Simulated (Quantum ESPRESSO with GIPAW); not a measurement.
# C₆H₁₂N₃PS: which site gives which ¹³C line

C₆H₁₂N₃PS, trigonal, space group R3m (No. 160). GIPAW with PBEsol, as programmed for Quantum ESPRESSO, gave the shielding tensors, after the atoms had been relaxed in the given cell. The axis gives shifts against the most shielded site, C(2), without a reference compound. The spectrum is drawn from the tensors for spinning at 15 kHz in 11.7 T, with lines 0.80 ppm wide; couplings between nuclei are left out.

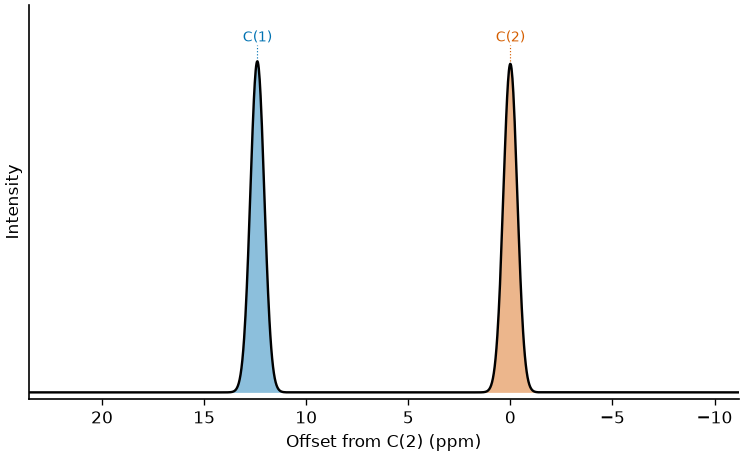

| site | neighbours | atoms in the computed cell | offset (ppm) |
| --- | --- | --- | --- |
| C(1) | two N and two H at 1.11 to 1.47 Å | 3 | 12.4 |
| C(2) | one N, two H and one P at 1.10 to 1.84 Å | 3 | 0.0 |

Each line's area counts the atoms of its site, here 1 : 1 from left to right. The scale runs to the left, so the line farthest to the right belongs to the most shielded site, C(2).

Measured cost of this study's runs, whether or not they are used above (PBEsol, PH12C6SN3, 23 atoms, k-mesh 3×3×3, cutoff 55 Ry), all on 4 MPI ranks of Arm Neoverse V1, shared host:

| program | run | wall time |
| --- | --- | --- |
| Quantum ESPRESSO's pw.x | SCF | 44 s |
| Quantum ESPRESSO's gipaw.x | NMR shieldings | 5.5 min |

Each time is that of one step. Some steps read the files of earlier runs, which need not all be listed here.

[This study's Quantum ESPRESSO runs used a patched development version (8.0dev).]
